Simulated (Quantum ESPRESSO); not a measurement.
# Fixed-spin-moment curve of CoTe, part 2 of 2

Wanted: E(M) for CoTe from a parallel start.

Quantum ESPRESSO 7.5; PBEsol with U = 3.5 eV on Co d (ortho-atomic projectors); plane waves with GBRV 1.5 PBEsol potentials, no spin-orbit coupling.

So far, absolute magnetization (μB): step 2 (No moment imposed) 3.31.

The database entry behind the starting cell differs from later determinations by our own check (0.1 to 0.3 % short, probably kX units), so it need not match the best structure at ambient conditions.

## (4) Moment fixed at 0.597 μB (continued)

Spin moment in the atom's sphere by atom:

```
atom  spin moment in the atom's sphere (μB)
 Co1                                  0.485
 Co2                                  0.485
 Te3                                 -0.101
 Te4                                 -0.101
```

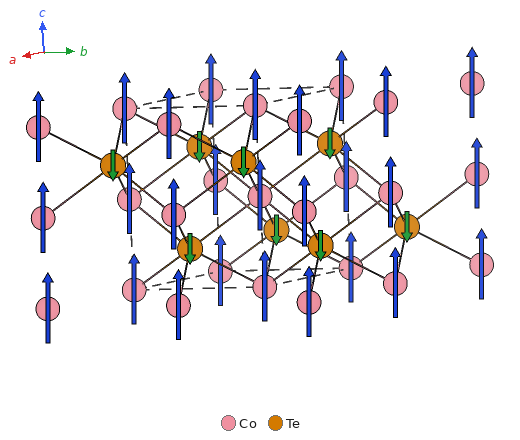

Spin moment in the atom's sphere as arrows, the longest 0.485 μB. Up and down stand for the sign. Arrows give size and sign along the axis of quantisation, drawn up and down the page. Each arrow also spans its atom, so small moments look longer than they are. The two directions have two colours. Bonds to atoms that aren't drawn are left out. 2×2×1 cells are drawn. Some periodic images of atoms are drawn too.

Numbers from this step:

| Item | Value |
| --- | --- |
| magnetization | 0.597 μB |
| absolute magnetization | 1.364 μB |
| half the difference of the two Fermi energies | -299.9 meV |

## (5) Moment fixed at 1.194 μB

Input file pw.in:

```
&CONTROL
  calculation = 'scf'
  prefix = 'pwscf'
  outdir = './tmp'
  pseudo_dir = './pseudo'
  disk_io = 'nowf'
  tprnfor = .true.
  tstress = .true.
/
&SYSTEM
  ibrav = 0
  nat = 4
  ntyp = 2
  ecutwfc = 40
  ecutrho = 280
  nbnd = 34
  occupations = 'smearing'
  smearing = 'fd'
  degauss = 0.00734986
  nspin = 2
  starting_magnetization(1) = 0.0351
  starting_magnetization(2) = 0
  tot_magnetization = 1.194
/
&ELECTRONS
  conv_thr = 8d-09
  electron_maxstep = 150
  mixing_beta = 0.3
/
ATOMIC_SPECIES
Co     58.9332 co_pbesol_v1.2.uspp.F.UPF
Te    127.6000 te_pbesol_v1.uspp.F.UPF
CELL_PARAMETERS angstrom
   3.8860000000    0.0000000000    0.0000000000
  -1.9430000000    3.3653747191    0.0000000000
   0.0000000000    0.0000000000    5.3600000000
ATOMIC_POSITIONS crystal
Co      0.0000000000    0.0000000000    0.0000000000
Co      0.0000000000    0.0000000000    0.5000000000
Te      0.3333333333    0.6666666667    0.2500000000
Te      0.6666666667    0.3333333333    0.7500000000
K_POINTS automatic
6 6 6 0 0 0
HUBBARD {ortho-atomic}
U Co-3d 3.5000
```

The run is started by

```
OMP_NUM_THREADS=1 mpirun -n 2 pw.x -nk 2 -in pw.in > pw.out
```

Output:

```text
     [... lines left out ...]
Program PWSCF v.7.5 starts
     [... lines left out ...]
     number of atoms/cell      =            4
     [... lines left out ...]
     number of electrons       =        46.00 (up:  23.60, down:  22.40)
     number of Kohn-Sham states=           34
     kinetic-energy cutoff     =      40.0000  Ry
     charge density cutoff     =     280.0000  Ry
     scf convergence threshold =      8.0E-09
     [... lines left out ...]
     24 Sym. Ops., with inversion, found (12 have fractional translation)
     [... lines left out ...]
     number of k points=    28  Fermi-Dirac smearing, width (Ry)=  0.0073
     [... lines left out ...]
     iteration # 22     ecut=    40.00 Ry     beta= 0.30
     [... lines left out ...]
     Magnetic moment per site  (integrated on atomic sphere of radius R)
     atom   1 (R=0.277)  charge= 15.9580  magn=  0.8870
     atom   2 (R=0.277)  charge= 15.9580  magn=  0.8870
     atom   3 (R=0.277)  charge=  2.9292  magn= -0.1556
     atom   4 (R=0.277)  charge=  2.9292  magn= -0.1556
     [... lines left out ...]
     Tr[ns(  1)] (up, down, total) =   4.45201  3.53860  7.99061
     [... lines left out ...]
     Tr[ns(  2)] (up, down, total) =   4.45201  3.53860  7.99061
     [... lines left out ...]
     the spin up/dw Fermi energies are    12.4537   13.4683 ev
!    total energy              =    -649.08734205 Ry
     estimated scf accuracy    <          6.8E-11 Ry
     smearing contrib. (-TS)   =      -0.00653703 Ry
     [... lines left out ...]
     total magnetization       =     1.19 Bohr mag/cell
     absolute magnetization    =     2.38 Bohr mag/cell
     convergence has been achieved in  22 iterations
     [... lines left out ...]
     Total force =     0.000000     Total SCF correction =     0.000000
     [... lines left out ...]
          total   stress  (Ry/bohr**3)                   (kbar)     P=       23.20
     [... lines left out ...]
```

Run time: 70 s. Hardware: 2 MPI ranks of Arm Neoverse V2, shared host; peak memory 0.29 GiB.

Numbers from this step:

```
magnetization                                 : 1.194 μB
absolute magnetization                        : 2.377 μB
half the difference of the two Fermi energies : -507.3 meV
largest moment                                : 0.8870 μB
```

## (6) The curve

The runs not shown differ in the target, the start and the number of states alone. The point at 2.38 μB is the free run, entered with slope zero.

Energy over the lowest against total spin moment:

```
total spin moment (μB a cell)  energy over the lowest (meV a cell)
                         0.00                                  827
                         0.60                                  737
                         1.19                                  487
                         1.79                                  165
                         2.38                                    0
                         2.39                              0.00758
                         2.98                                 57.2
                         3.58                                  200
```

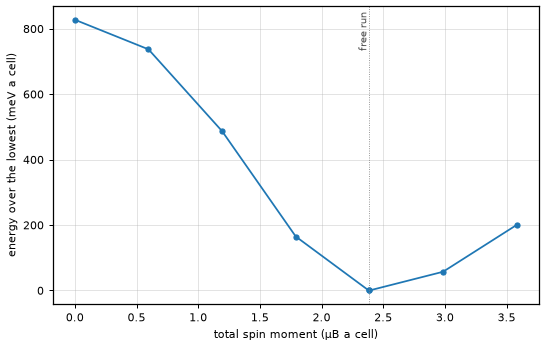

Energy over the lowest, plotted against total spin moment.

dE/dM against total spin moment:

```csv
total spin moment (μB a cell),dE/dM (meV/μB)
0.00,0.00951
0.60,-300
1.19,-507
1.79,-552
2.38,0
2.39,2.68
2.98,167
3.58,326
```

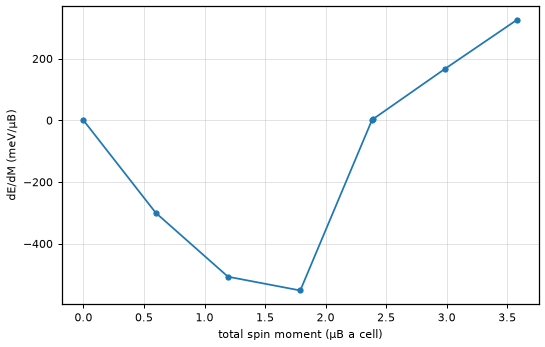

dE/dM against total spin moment.

Largest site moment against total spin moment:

| total spin moment (μB a cell) | largest site moment (μB) |
| --- | --- |
| 0.00 | 8.2e-6 |
| 0.60 | 0.485 |
| 1.19 | 0.887 |
| 1.79 | 1.20 |
| 2.38 | 1.41 |
| 2.39 | 1.42 |
| 2.98 | 1.61 |
| 3.58 | 1.79 |

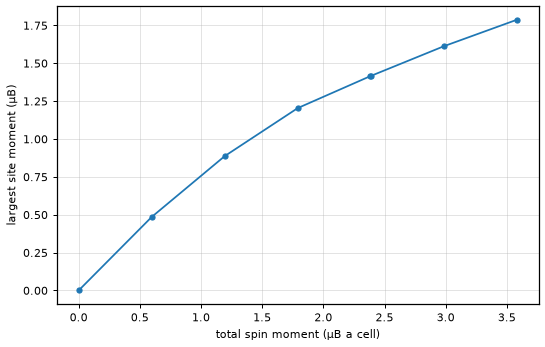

Largest site moment against total spin moment.

## (7) Outcome

| Property | Result |
| --- | --- |
| moment of the free run | 2.38 μB a cell |
| energy at zero total moment | 827 meV a cell over the lowest |
| ΔE/ΔM² from the lowest point to 2.98 and to 1.79 μB | 157 and 471 meV/μB² |

In words: At zero total moment the site moments vanish, so the 827 meV a cell is the energy of forming them, the change of the Hubbard energy included. The points show one minimum alone. All runs start parallel; opposed orders may lie lower. Energies are free energies at an electronic temperature of 1160 K, which lowers moments and differences where the moments are itinerant.

[Logs and program files are shortened in this print: banners, set-up blocks, solver, clock and traceback lines can be left out without a mark of their own.]

[Logs are printed without paths, hosts, clocks, repeated set-up lines and the standing remarks that a program may print on its own settings, such as how far it seeks lower states.]

[Hosts, paths, dates, database ids (printed as entryN), source tags and the programs' standing remarks are cut or masked in the printed files.]

[Where a cell is said to come from a database of computed structures, the database is the Materials Project.]
